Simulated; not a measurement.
# Cl₃GaH₄OSi: one molecule under many settings, part 2 of 2

Gaussian basis; the settings change from run to run. The steps go on from the part before.

## Step 7: PBE/def2-mTZVP

Set apart from the defaults: density fitting with cc-pVTZ-jkfit, D3(BJ) with three-body dispersion.

in.yaml reads:

```yaml
crystal:
  periodic: [false, false, false]
  atoms:
    - {symbol: Si, position_ang: [0.436716, -1.332476, 0.852318]}
    - {symbol: O, position_ang: [0.682243, 0.136004, 0.023388]}
    - {symbol: Ga, position_ang: [-0.752712, 1.347066, -0.792144]}
    - {symbol: Cl, position_ang: [-2.198464, -0.161269, -1.296072]}
    - {symbol: Cl, position_ang: [0.508415, 2.107369, -2.360966]}
    - {symbol: Cl, position_ang: [-1.254265, 2.653343, 0.822510]}
    - {symbol: H, position_ang: [1.665893, -1.558597, 1.646213]}
    - {symbol: H, position_ang: [0.235593, -2.421682, -0.125206]}
    - {symbol: H, position_ang: [-0.746576, -1.086351, 1.693634]}
    - {symbol: H, position_ang: [1.506258, 0.265392, -0.460674]}
basis:
  gaussian: {orbitals: def2-mTZVP, fitting: {mean_field: cc-pVTZ-jkfit}}
hamiltonian: {xc: {name: PBE}, dispersion: d3bjatm}
output: {forces: true}
```

Launch:

```bash
$ dft run in.yaml --threads 4 --pin off --events-out ev --progress --plain --max-ram 11315MiB
```

The log of the run (excerpt; [...] marks lines left out):

```text
Functional definition: PBE
  name "PBE"
  cite "Perdew, Burke & Ernzerhof, Phys. Rev. Lett. 77, 3865 (1996) doi:10.1103/PhysRevLett.77.3865"
  parent pbe
[...]
890 factors; integrals over basis functions are off by at most 1.7e-1 eV
[...]
mean field -99913.55938177 eV, -3671.7555834372 hartree, gradient 2.8e-5 eV, S^2 0.000000; 0 other end points of the search recorded, 0 dependent functions left out
[...]
reference -99913.55943199 eV, -3671.7555852826 hartree; 54, 54 occupied and 106, 106 virtual orbitals, 890 factors
Total energy: -99913.88606446 eV, -3671.7675888044 hartree
Atom 0 at     0.436716    -1.332476     0.852318 Å, force    -0.026709    -0.398085     0.179029 eV/Å
Atom 1 at     0.682243     0.136004     0.023388 Å, force    -0.313659     0.333810     0.185360 eV/Å
Atom 2 at    -0.752712     1.347066    -0.792144 Å, force    -0.077042     0.048291    -0.044230 eV/Å
Atom 3 at    -2.198464    -0.161269    -1.296072 Å, force    -0.295939    -0.292281    -0.107224 eV/Å
Atom 4 at     0.508415     2.107369    -2.360966 Å, force     0.262326     0.147328    -0.306694 eV/Å
Atom 5 at    -1.254265     2.653343     0.822510 Å, force    -0.099515     0.264295     0.330972 eV/Å
Atom 6 at     1.665893    -1.558597     1.646213 Å, force     0.160955    -0.036942     0.113695 eV/Å
Atom 7 at     0.235593    -2.421682    -0.125206 Å, force    -0.035198    -0.172648    -0.117636 eV/Å
Atom 8 at    -0.746576    -1.086351     1.693634 Å, force    -0.155774     0.034621     0.116093 eV/Å
Atom 9 at     1.506258     0.265392    -0.460674 Å, force     0.580554     0.071611    -0.349365 eV/Å
Dipole moment:     0.688244    -0.730568     0.377151 e Å
```

It took 2 s on 4 threads of Arm Neoverse V2, shared host.

Largest force 0.681 eV/Å, dipole 5.15 D.

## Step 8: SVWN5/aug-cc-pVDZ

Set apart from the defaults: multiplicity 3, coordinates scaled by 1.25, the search for lower states set to off.

in.yaml reads:

```yaml
crystal:
  periodic: [false, false, false]
  atoms:
    - {symbol: Si, position_ang: [0.545895, -1.665595, 1.065398]}
    - {symbol: O, position_ang: [0.852803, 0.170005, 0.029235]}
    - {symbol: Ga, position_ang: [-0.940890, 1.683832, -0.990180]}
    - {symbol: Cl, position_ang: [-2.748080, -0.201586, -1.620090]}
    - {symbol: Cl, position_ang: [0.635519, 2.634211, -2.951207]}
    - {symbol: Cl, position_ang: [-1.567831, 3.316678, 1.028137]}
    - {symbol: H, position_ang: [2.082366, -1.948246, 2.057766]}
    - {symbol: H, position_ang: [0.294491, -3.027102, -0.156507]}
    - {symbol: H, position_ang: [-0.933220, -1.357939, 2.117043]}
    - {symbol: H, position_ang: [1.882823, 0.331740, -0.575842]}
basis:
  gaussian: {orbitals: aug-cc-pVDZ}
magnetization: {spin_polarized: true, initial_magnetization: 2}
hamiltonian: {xc: {name: SVWN5}}
scf: {lower_state_search: off}
output: {forces: true}
```

The command is unchanged.

The log of the run (excerpt; [...] marks lines left out):

```text
Functional definition: SVWN5
  name "SVWN5"
  cite "Dirac, Proc. Camb. Phil. Soc. 26, 376 (1930) doi:10.1017/S0305004100016108"
  cite "Slater, Phys. Rev. 81, 385 (1951) doi:10.1103/PhysRev.81.385"
  cite "Vosko, Wilk & Nusair, Can. J. Phys. 58, 1200 (1980) doi:10.1139/p80-159"
[...]
2177 factors; their error is unknown
[...]
mean field -99682.59977170 eV, -3663.2679743171 hartree, gradient 2.1e-6 eV, S^2 2.001599; 0 other end points of the search recorded, 0 dependent functions left out
[...]
reference -99682.59986202 eV, -3663.2679776363 hartree; 55, 53 occupied and 148, 150 virtual orbitals, 2177 factors
Total energy: -99682.59986202 eV, -3663.2679776363 hartree
Atom 0 at     0.545895    -1.665595     1.065398 Å, force     0.449960     0.779701    -0.538186 eV/Å
Atom 1 at     0.852803     0.170005     0.029235 Å, force     2.804935    -1.282273    -1.127900 eV/Å
Atom 2 at    -0.940890     1.683832    -0.990180 Å, force     0.363669    -0.343930     0.150574 eV/Å
Atom 3 at    -2.748080    -0.201586    -1.620090 Å, force     0.810736     0.814457     0.316319 eV/Å
Atom 4 at     0.635519     2.634211    -2.951207 Å, force    -0.664027    -0.447380     0.894059 eV/Å
Atom 5 at    -1.567831     3.316678     1.028137 Å, force     0.265506    -0.732406    -0.895788 eV/Å
Atom 6 at     2.082366    -1.948246     2.057766 Å, force    -2.351897     0.482372    -1.523531 eV/Å
Atom 7 at     0.294491    -3.027102    -0.156507 Å, force     0.360960     2.147835     1.827497 eV/Å
Atom 8 at    -0.933220    -1.357939     2.117043 Å, force     2.307019    -0.346018    -1.722644 eV/Å
Atom 9 at     1.882823     0.331740    -0.575842 Å, force    -4.346862    -1.072358     2.619600 eV/Å
Dipole moment:     0.601597    -0.870664     0.472557 e Å
Checks for a lower state left out: stability, starts, cluster_reference, orbital_swaps, neighbouring_geometries, increment
```

Wall time 6.5 s (4 threads of Arm Neoverse V2, shared host); peak memory 0.47 GiB.

Largest force 5.187 eV/Å, dipole 5.57 D, ⟨S²⟩ 2.002.

## Step 9: PBE0-DH/aug-cc-pVTZ

Options: relativity set to scalar.

in.yaml reads:

```yaml
crystal:
  periodic: [false, false, false]
  atoms:
    - {symbol: Si, position_ang: [0.436716, -1.332476, 0.852318]}
    - {symbol: O, position_ang: [0.682243, 0.136004, 0.023388]}
    - {symbol: Ga, position_ang: [-0.752712, 1.347066, -0.792144]}
    - {symbol: Cl, position_ang: [-2.198464, -0.161269, -1.296072]}
    - {symbol: Cl, position_ang: [0.508415, 2.107369, -2.360966]}
    - {symbol: Cl, position_ang: [-1.254265, 2.653343, 0.822510]}
    - {symbol: H, position_ang: [1.665893, -1.558597, 1.646213]}
    - {symbol: H, position_ang: [0.235593, -2.421682, -0.125206]}
    - {symbol: H, position_ang: [-0.746576, -1.086351, 1.693634]}
    - {symbol: H, position_ang: [1.506258, 0.265392, -0.460674]}
basis:
  gaussian: {orbitals: aug-cc-pVTZ}
hamiltonian: {xc: {name: PBE0-DH}, pseudopotentials: {relativity: scalar}}
output: {forces: true}
```

Same command.

The log of the run (excerpt; [...] marks lines left out):

```text
Functional definition: PBE0-DH
  name "PBE0-DH"
  cite "Brémond & Adamo, J. Chem. Phys. 135, 024106 (2011) doi:10.1063/1.3604569"
  cite "Perdew, Burke & Ernzerhof, Phys. Rev. Lett. 77, 3865 (1996) doi:10.1103/PhysRevLett.77.3865"
[...]
2282 factors; integrals over basis functions are off by at most 1.2e-3 eV
[...]
mean field -100439.32807980 eV, -3691.0772267107 hartree, gradient 3.6e-6 eV, S^2 0.000000; 0 other end points of the search recorded, 0 dependent functions left out
30 core orbitals not correlated: weight in the atoms' cores, before any rotation towards them, 0.999 or more for the frozen orbitals, at most 0.000 for the correlated occupied ones
reference -100439.32811991 eV, -3691.0772281848 hartree; 24, 24 occupied and 343, 343 virtual orbitals, 2282 factors
second order -37.81894431 eV of doubles, -0.00000000 eV of singles
[...]
Relativity: scalar
Atom 0 at     0.436716    -1.332476     0.852318 Å, force    -0.019976    -0.007267     0.037161 eV/Å
Atom 1 at     0.682243     0.136004     0.023388 Å, force     0.135376     0.149026    -0.250908 eV/Å
Atom 2 at    -0.752712     1.347066    -0.792144 Å, force     0.062368    -0.112620     0.031959 eV/Å
Atom 3 at    -2.198464    -0.161269    -1.296072 Å, force     0.201923     0.224972     0.083672 eV/Å
Atom 4 at     0.508415     2.107369    -2.360966 Å, force    -0.169263    -0.119503     0.255331 eV/Å
Atom 5 at    -1.254265     2.653343     0.822510 Å, force     0.080648    -0.222304    -0.240970 eV/Å
Atom 6 at     1.665893    -1.558597     1.646213 Å, force    -0.068332     0.015258    -0.061557 eV/Å
Atom 7 at     0.235593    -2.421682    -0.125206 Å, force     0.013109     0.098542     0.040441 eV/Å
Atom 8 at    -0.746576    -1.086351     1.693634 Å, force     0.048779     0.007132    -0.047296 eV/Å
Atom 9 at     1.506258     0.265392    -0.460674 Å, force    -0.284632    -0.033237     0.152168 eV/Å
Dipole moment:     0.686190    -0.741161     0.372902 e Å
```

Wall time 81 s (4 threads of Arm Neoverse V2, shared host); peak memory 2.5 GiB.

Largest force 0.338 eV/Å, dipole 5.17 D.

## Step 10: r2SCAN0/def2-TZVP

Set apart from the defaults: finite nuclei, D3(BJ) with three-body dispersion.

Edit in.yaml of step 9 so:

```diff
@@ -14,4 +14,3 @@
 basis:
-  gaussian: {orbitals: aug-cc-pVTZ}
-hamiltonian: {xc: {name: PBE0-DH}, pseudopotentials: {relativity: scalar}}
-output: {forces: true}
+  gaussian: {orbitals: def2-TZVP, nuclear_model: gaussian}
+hamiltonian: {xc: {name: r2SCAN0}, dispersion: d3bjatm}
```

Same command.

The log of the run (excerpt; [...] marks lines left out):

```text
Functional definition: r2SCAN0
  name "r2SCAN0"
  cite "Bursch, Neugebauer, Ehlert & Grimme, J. Chem. Phys. 156, 134105 (2022) doi:10.1063/5.0086040"
  cite "Furness, Kaplan, Ning, Perdew & Sun, J. Phys. Chem. Lett. 11, 8208 (2020) doi:10.1021/acs.jpclett.0c02405"
  cite "Furness, Kaplan, Ning, Perdew & Sun, J. Phys. Chem. Lett. 11, 9248 (2020) doi:10.1021/acs.jpclett.0c03077"
  parent r2scan
[...]
1812 factors; their error is unknown
[...]
mean field -99938.53492735 eV, -3672.6734178082 hartree, gradient 5.1e-5 eV, S^2 0.000000; 0 other end points of the search recorded, 0 dependent functions left out
reference -99938.53493833 eV, -3672.6734182115 hartree; 54, 54 occupied and 197, 197 virtual orbitals, 1812 factors
Total energy: -99938.65940792 eV, -3672.6779923848 hartree
```

It took 10 s on 4 threads of Arm Neoverse V2, shared host; peak memory 0.93 GiB.

## Step 11: All runs side by side

```tsv
level	charge	multiplicity	geometry	functions	energy (eV)	time
RPA/def2-TZVP	0	1	relaxed	251	-99848.974	6.5 s
LC-wPBE/aug-pcseg-2	1	2	relaxed, point charge	397	-99912.065	2.2 min
wB97X/def2-mTZVP	0	1	relaxed	160	-99944.113	33 s
wB97X-V/cc-pVTZ-DK	0	1	scaled	265	-100584.139	17 s
RPBE/aug-cc-pVDZ	0	1	shaken	203	-99892.662	5.5 s
PBE/def2-mTZVP	0	1	relaxed	160	-99913.886	2 s
SVWN5/aug-cc-pVDZ	0	3	scaled	203	-99682.600	6.5 s
PBE0-DH/aug-cc-pVTZ	0	1	relaxed	397	-100444.055	81 s
r2SCAN0/def2-TZVP	0	1	relaxed	251	-99938.659	10 s
```

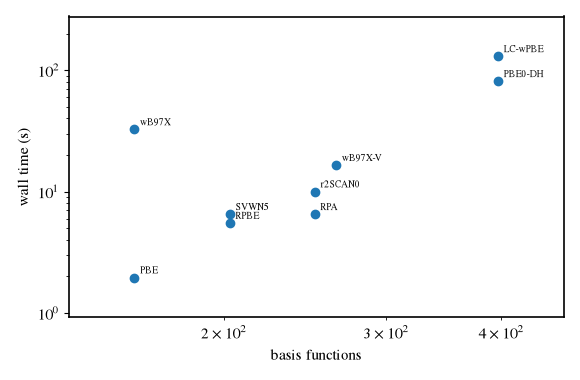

Wall time against the number of basis functions (shared host).

## Step 12: Outcome

This closing draws on all 2 parts.

| quantity | value |
| --- | --- |
| runs | 9 |
| quickest | PBE/def2-mTZVP, 2 s |
| slowest | LC-wPBE/aug-pcseg-2, 2.2 min |
| spread of total energies, same state and geometry | 595.1 eV |
| dipole, same state and geometry | 5.15 to 5.48 D |

Run time spans a factor of 66, from PBE/def2-mTZVP to LC-wPBE/aug-pcseg-2. The jobs differ in tasks and options as well as level. Total energies at one charge and spin differ by 595 eV between levels, so only differences within one level mean anything. Some of these runs are scalar-relativistic and others not, which shifts the totals of all-electron atoms past neon by several eV an atom and more; core potentials, where a basis has them, take the core out of the total altogether. At the PBE0-D4/def2-TZVP geometry and in the same state, the sound runs without point charges leave forces up to 0.68 eV/Å (PBE/def2-mTZVP), against 318.1 eV/Å where the atoms were moved. At that geometry and state the dipole changes by 6 % between the lowest and highest value.
